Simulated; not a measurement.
# CHAlP (doublet): trial inputs and their diagnosis

2 inputs are run for CHAlP (doublet) as typed; the log has to tell whether the result can be used and what must change.

Program: an electronic-structure code, Gaussian basis. Level of theory: the settings change from run to run. These are calculated values, not measurements.

## 1. The system

The geometry is a PBE0/def2-TZVP stationary point (not a proven minimum) of the parent state, kept for this charge and spin.

4 atoms, charge 0, spin multiplicity 2.

Atoms are counted from 1 here; the program's logs count them from 0.

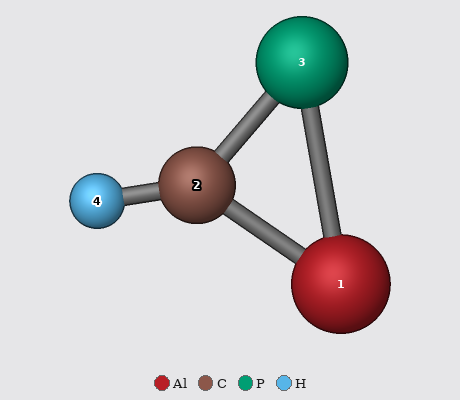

The structure; aluminium red, carbon brown, phosphorus teal, hydrogen blue; atoms are numbered from 1 in the order of the file.

As a file:

```
Al    0.00000   -0.25336    1.29683
C     0.00000    1.07614   -0.01989
P     0.00000   -0.26682   -1.12062
H     0.00000    2.15823   -0.04145
```

## 2. Input 1

The input, in.yaml:

```yaml
crystal:
  periodic: [false, false, false]
  atoms:
    - {symbol: Al, position_ang: [0.000000, -0.253363, 1.296835]}
    - {symbol: C, position_ang: [0.000000, 1.076140, -0.019890]}
    - {symbol: P, position_ang: [0.000000, -0.266821, -1.120624]}
    - {symbol: H, position_ang: [0.000000, 2.158231, -0.041450]}
basis:
  gaussian: {orbitals: 6-31G}
magnetization: {spin_polarized: true, initial_magnetization: 7}
correlation: {method: ccsdt_q_b, electrons: valence}
```

On the command line:

```bash
dft run in.yaml --threads 1 --pin off --events-out ev --progress --plain --max-ram 2393MiB
```

The log of the run:

```text
Functional definition: HF
  name "HF"
  cite "Fock, Z. Phys. 61, 126 (1930) doi:10.1007/BF01340294"
  parent pbe
  exchange = exact_x
  correlation = 0
798 factors; integrals over basis functions are off by at most 1.5e-7 eV
mean field evaluation 1: about -16884.1613 eV, gradient 1.0e1 eV
mean field evaluation 2: about -16884.1783 eV, gradient 1.0e1 eV
mean field evaluation 4: about -16885.8312 eV, gradient 2.0e0 eV
mean field evaluation 8: about -16886.0368 eV, gradient 7.4e-1 eV
mean field evaluation 16: about -16887.4472 eV, gradient 8.0e-4 eV
mean field evaluation 32: about -16885.9670 eV, gradient 2.1e-1 eV
mean field evaluation 64: about -16885.7047 eV, gradient 1.8e0 eV
mean field evaluation 96: about -16885.1805 eV, gradient 4.8e-3 eV
mean field evaluation 128: about -16884.2592 eV, gradient 9.3e-2 eV
mean field evaluation 160: about -16887.4129 eV, gradient 5.0e-1 eV
mean field evaluation 192: about -16885.0820 eV, gradient 3.9e-1 eV
mean field evaluation 224: about -16884.0486 eV, gradient 4.0e-4 eV
mean field evaluation 256: about -16882.6858 eV, gradient 4.1e0 eV
mean field evaluation 288: about -16882.8312 eV, gradient 1.7e0 eV
mean field -16887.44717830 eV, -620.6022370797 hartree, gradient 1.5e-6 eV, S^2 15.765196; 8 other end points of the search recorded, 0 dependent functions left out
determinant -16887.44717830 eV, -620.6022370797 hartree, with singles and doubles -16890.34412595 eV, -620.7086979421 hartree
determinant -16885.97206406 eV, -620.5480276313 hartree, with singles and doubles -16889.17730963 eV, -620.6658182334 hartree
determinant -16885.18049733 eV, -620.5189380905 hartree, with singles and doubles -16888.37185663 eV, -620.6362183816 hartree
determinant -16885.08319446 eV, -620.5153622758 hartree, with singles and doubles -16888.28189918 eV, -620.6329125061 hartree
determinant -16884.26023357 eV, -620.4851190211 hartree, with singles and doubles -16887.58024719 eV, -620.6071272712 hartree
determinant -16884.04856017 eV, -620.4773401671 hartree, with singles and doubles -16887.13497651 eV, -620.5907638754 hartree
11 core orbitals not correlated: weight in the atoms' cores, before any rotation towards them, 1.000 or more for the frozen orbitals, at most 0.000 for the correlated occupied ones
reference -16887.44717830 eV, -620.6022370797 hartree; 10, 3 occupied and 16, 23 virtual orbitals, 798 factors
second order -2.20446011 eV of doubles, -0.00000000 eV of singles
cycle   1  -2.60739376 eV  change   -4.0e-1 eV  update   6.7e-2
cycle   2  -2.88234375 eV  change   -2.7e-1 eV  update   3.5e-2
cycle   3  -2.93234058 eV  change   -5.0e-2 eV  update   2.2e-2
cycle   4  -2.96259019 eV  change   -3.0e-2 eV  update   1.6e-2
cycle   5  -2.97509435 eV  change   -1.3e-2 eV  update   8.9e-3
cycle   6  -2.97732532 eV  change   -2.2e-3 eV  update   4.3e-3
cycle   7  -2.97757925 eV  change   -2.5e-4 eV  update   1.9e-3
cycle   8  -2.97828463 eV  change   -7.1e-4 eV  update   8.2e-4
cycle   9  -2.97803697 eV  change    2.5e-4 eV  update   4.1e-4
cycle  10  -2.97805209 eV  change   -1.5e-5 eV  update   2.1e-4
cycle  11  -2.97811013 eV  change   -5.8e-5 eV  update   1.1e-4
cycle  12  -2.97811516 eV  change   -5.0e-6 eV  update   4.9e-5
cycle  13  -2.97811969 eV  change   -4.5e-6 eV  update   2.4e-5
cycle  14  -2.97810097 eV  change    1.9e-5 eV  update   1.1e-5
cycle  15  -2.97809215 eV  change    8.8e-6 eV  update   5.5e-6
cycle  16  -2.97808897 eV  change    3.2e-6 eV  update   3.0e-6
cycle  17  -2.97808876 eV  change    2.1e-7 eV  update   1.4e-6
perturbative correction -0.00356965 eV, -0.0001311823 hartree
Total energy: -16890.42883671 eV, -620.7118110051 hartree
```

Run time: 29 s. Hardware: 1 thread of Intel Xeon at 2.50GHz, shared host; peak memory 0.25 GiB.

**Diagnosis.** The run converged, which proves nothing about the input. Far too many unpaired electrons are asked for. Its energy belongs to the state of multiplicity 8, not to the doublet that was meant. To mend it, set initial_magnetization to that of the wanted state.

## 3. Input 2

The input, in.yaml:

```yaml
crystal:
  periodic: [false, false, false]
  atoms:
    - {symbol: Al, position_ang: [0.000000, 1.376140, 0.030110]}
    - {symbol: C, position_ang: [0.000000, 1.076140, -0.019890]}
    - {symbol: P, position_ang: [0.000000, -0.266821, -1.120624]}
    - {symbol: H, position_ang: [0.000000, 2.158231, -0.041450]}
basis:
  gaussian: {orbitals: cc-pVDZ}
magnetization: {spin_polarized: true, initial_magnetization: 1}
correlation: {method: bccd_t, electrons: outside_noble_gas}
```

Launched as before.

The log of the run:

```text
Functional definition: HF
  name "HF"
  cite "Fock, Z. Phys. 61, 126 (1930) doi:10.1007/BF01340294"
  parent pbe
  exchange = exact_x
  correlation = 0
554 factors; integrals over basis functions are off by at most 9.2e-4 eV
mean field evaluation 1: about -15942.7088 eV, gradient 3.9e1 eV
mean field evaluation 2: about -15943.3127 eV, gradient 3.9e1 eV
mean field evaluation 4: about -15948.1285 eV, gradient 3.7e0 eV
mean field evaluation 8: about -15948.2491 eV, gradient 2.6e-1 eV
mean field evaluation 16: about -15948.2564 eV, gradient 1.1e-4 eV
mean field evaluation 32: about -15948.2543 eV, gradient 4.1e-2 eV
mean field evaluation 64: about -15946.7123 eV, gradient 9.1e-1 eV
mean field evaluation 96: about -15938.7724 eV, gradient 1.9e1 eV
mean field evaluation 128: about -15939.3530 eV, gradient 1.7e1 eV
mean field evaluation 160: about -15947.6703 eV, gradient 2.2e-2 eV
mean field evaluation 192: about -15946.7283 eV, gradient 3.9e-2 eV
mean field evaluation 224: about -15938.6605 eV, gradient 2.0e1 eV
mean field evaluation 256: about -15946.7293 eV, gradient 2.6e-3 eV
mean field evaluation 288: about -15947.5123 eV, gradient 1.7e0 eV
mean field evaluation 320: about -15946.5567 eV, gradient 2.8e0 eV
mean field evaluation 352: about -15946.6502 eV, gradient 8.9e-3 eV
mean field evaluation 384: about -15946.6200 eV, gradient 1.8e0 eV
mean field evaluation 416: about -15942.2424 eV, gradient 9.7e0 eV
mean field evaluation 448: about -15937.6181 eV, gradient 4.2e1 eV
mean field evaluation 480: about -15944.8485 eV, gradient 1.1e0 eV
mean field evaluation 512: about -15942.1154 eV, gradient 2.2e1 eV
mean field evaluation 544: about -15943.3973 eV, gradient 1.9e1 eV
mean field evaluation 576: about -15948.2557 eV, gradient 5.3e-2 eV
mean field evaluation 608: about -15945.9526 eV, gradient 9.5e-2 eV
mean field evaluation 640: about -15944.5511 eV, gradient 3.3e-3 eV
mean field evaluation 672: about -15942.7085 eV, gradient 1.2e1 eV
mean field evaluation 704: about -15947.6711 eV, gradient 5.2e-2 eV
mean field evaluation 736: about -15948.2564 eV, gradient 9.3e-3 eV
mean field evaluation 768: about -15948.2564 eV, gradient 4.8e-4 eV
mean field evaluation 800: about -15944.4660 eV, gradient 1.3e1 eV
mean field evaluation 832: about -15946.6496 eV, gradient 8.3e-2 eV
mean field evaluation 864: about -15947.4277 eV, gradient 1.8e0 eV
mean field evaluation 896: about -15944.8103 eV, gradient 7.4e-1 eV
mean field evaluation 928: about -15946.7049 eV, gradient 1.4e-3 eV
mean field evaluation 960: about -15944.9649 eV, gradient 3.7e-1 eV
mean field evaluation 992: about -15943.5166 eV, gradient 3.4e0 eV
mean field evaluation 1024: about -15947.4087 eV, gradient 3.1e0 eV
mean field evaluation 1056: about -15947.5466 eV, gradient 4.8e0 eV
mean field evaluation 1088: about -15946.7232 eV, gradient 2.2e-1 eV
mean field evaluation 1120: about -15945.1652 eV, gradient 4.1e0 eV
mean field evaluation 1152: about -15942.9704 eV, gradient 9.4e0 eV
mean field evaluation 1184: about -15944.7512 eV, gradient 4.0e0 eV
mean field evaluation 1216: about -15943.0012 eV, gradient 7.3e0 eV
mean field evaluation 1248: about -15944.5889 eV, gradient 4.2e-2 eV
mean field evaluation 1280: about -15944.3174 eV, gradient 8.9e-1 eV
a density is far from that of the atoms, so the factors are made again for it
661 factors; integrals over basis functions are off by at most 1.1e-4 eV
mean field evaluation 1312: about -15946.8114 eV, gradient 1.4e1 eV
mean field evaluation 1344: about -15948.2569 eV, gradient 1.3e-5 eV
mean field evaluation 1376: about -15946.7299 eV, gradient 2.6e-6 eV
mean field evaluation 1408: about -15947.7519 eV, gradient 7.4e-1 eV
mean field evaluation 1440: about -15948.2433 eV, gradient 1.1e0 eV
mean field evaluation 1472: about -15948.2514 eV, gradient 2.8e-1 eV
mean field evaluation 1504: about -15944.9116 eV, gradient 5.3e0 eV
mean field evaluation 1536: about -15946.6515 eV, gradient 1.2e0 eV
mean field evaluation 1568: about -15941.4037 eV, gradient 9.4e0 eV
mean field evaluation 1600: about -15942.2405 eV, gradient 1.0e1 eV
mean field evaluation 1632: about -15946.5911 eV, gradient 9.9e-1 eV
mean field evaluation 1664: about -15945.9539 eV, gradient 4.1e-2 eV
mean field evaluation 1696: about -15945.3300 eV, gradient 5.7e0 eV
mean field evaluation 1728: about -15944.8861 eV, gradient 4.3e-4 eV
mean field evaluation 1760: about -15944.8691 eV, gradient 3.9e0 eV
mean field evaluation 1792: about -15947.6711 eV, gradient 1.1e-1 eV
mean field evaluation 1824: about -15946.3761 eV, gradient 2.8e0 eV
mean field evaluation 1856: about -15947.3585 eV, gradient 1.8e0 eV
mean field evaluation 1888: about -15946.7299 eV, gradient 1.3e-3 eV
mean field evaluation 1920: about -15944.5393 eV, gradient 4.7e-1 eV
mean field evaluation 1952: about -15946.8998 eV, gradient 6.5e0 eV
mean field evaluation 1984: about -15947.6718 eV, gradient 1.1e-3 eV
mean field evaluation 2016: about -15948.2476 eV, gradient 8.5e-2 eV
mean field evaluation 2048: about -15948.2560 eV, gradient 3.0e-2 eV
mean field evaluation 2080: about -15947.0467 eV, gradient 4.7e0 eV
mean field evaluation 2112: about -15947.3419 eV, gradient 4.2e0 eV
mean field evaluation 2144: about -15945.9539 eV, gradient 9.8e-3 eV
mean field evaluation 2176: about -15945.9539 eV, gradient 2.6e-3 eV
mean field evaluation 2208: about -15946.7472 eV, gradient 1.0e0 eV
mean field evaluation 2240: about -15944.5516 eV, gradient 1.8e-3 eV
mean field evaluation 2272: about -15945.5266 eV, gradient 2.0e0 eV
mean field evaluation 2304: about -15940.3052 eV, gradient 1.2e1 eV
mean field evaluation 2336: about -15945.9536 eV, gradient 5.8e-2 eV
mean field evaluation 2368: about -15948.2569 eV, gradient 1.2e-3 eV
mean field evaluation 2400: about -15942.4169 eV, gradient 8.0e0 eV
mean field evaluation 2432: about -15945.5338 eV, gradient 5.4e0 eV
mean field evaluation 2464: about -15944.3965 eV, gradient 9.3e0 eV
mean field evaluation 2496: about -15944.6097 eV, gradient 4.4e0 eV
mean field evaluation 2528: about -15944.0039 eV, gradient 1.0e0 eV
mean field evaluation 2560: about -15947.1476 eV, gradient 8.4e-1 eV
mean field -15948.25691470 eV, -586.0876314986 hartree, gradient 3.3e-6 eV, S^2 0.794675; 20 other end points of the search recorded, 0 dependent functions left out
determinant -15948.25691470 eV, -586.0876314986 hartree, with singles and doubles -15955.31400460 eV, -586.3469747686 hartree
determinant -15947.67177062 eV, -586.0661278500 hartree, with singles and doubles -15954.70652947 eV, -586.3246504696 hartree
determinant -15946.72986539 eV, -586.0315134713 hartree, with singles and doubles -15953.67128051 eV, -586.2866057718 hartree
determinant -15946.70543906 eV, -586.0306158204 hartree, with singles and doubles -15953.69287655 eV, -586.2873994118 hartree
determinant -15946.65076377 eV, -586.0286065403 hartree, with singles and doubles -15953.59226277 eV, -586.2837019234 hartree
Error: SIGTERM received: run cancelled behind 2575 evaluations of the mean field
```

It took 79 s on 1 thread of Intel Xeon at 2.50GHz, shared host.

Diagnosis: The run was cut at its time limit. One atom lies on top of another. The shortest distance is 0.30 Å, against 1.08 Å in the geometry of step 1. Cure: restore its position.

## 4. How the runs ended

```csv
input,level,ended,cause,time
1,CCSDT(Q)/B on UHF/6-31G,converged,far too many unpaired electrons are asked for,29 s
2,BCCD(T) on UHF/cc-pVDZ,cut at its time limit,one atom lies on top of another,79 s
```

1 converged, 1 cut at its time limit. The input that converges on a wrong geometry or spin is the dangerous one: no error points at it, so geometry and ⟨S²⟩ have to be checked.
